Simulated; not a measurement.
# MoP: how the functional changes the phonons

MoP (space group P6̄m2, No. 187). Each set was computed at the lattice constants that its functional gives at zero pressure. All runs share their settings: phonons from force constants that density-functional perturbation theory gave on 3 × 3 × 4 wavevectors.

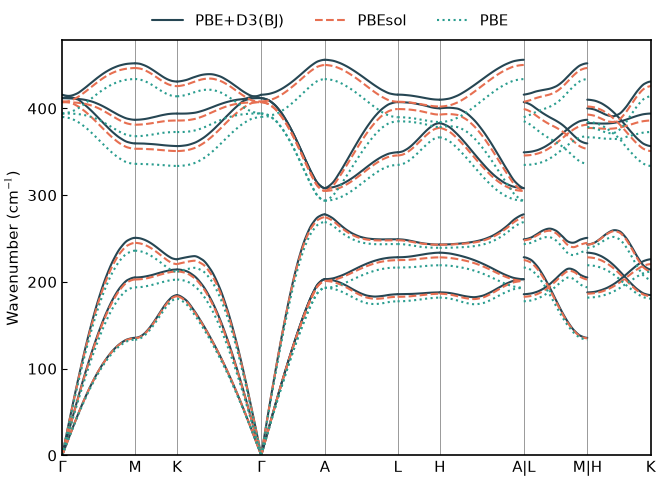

| functional | lattice constants | highest frequency on the path |
| --- | --- | --- |
| PBE+D3(BJ) | a = 3.199 Å and c = 3.175 Å | 456 cm⁻¹ |
| PBEsol | a = 3.206 Å and c = 3.174 Å | 450 cm⁻¹ |
| PBE | a = 3.241 Å and c = 3.195 Å | 434 cm⁻¹ |

PBE+D3(BJ) has the smallest cell and the highest top frequency, PBE the largest cell and the lowest: 3.3 % more volume goes with a top frequency 4.9 % lower. At H the lowest branch lies at 188 cm⁻¹ (PBE+D3(BJ)), 186 cm⁻¹ (PBEsol) and 182 cm⁻¹ (PBE).

What the underlying runs cost (DFPT phonons, MoP, 2 atoms, k-mesh 15×15×12, cutoff 420 eV, q-mesh 3×3×4), on shared hosts:

| level | hardware | wall time |
| --- | --- | --- |
| PBE+D3(BJ) | 4 threads of Arm Neoverse V2 | 3.7 min |
| PBEsol | 4 threads of Intel Xeon Platinum 8488C (Sapphire Rapids) | 2.8 min |
| PBE | 4 threads of AMD EPYC 7R43 (Zen 3) | 6 min |
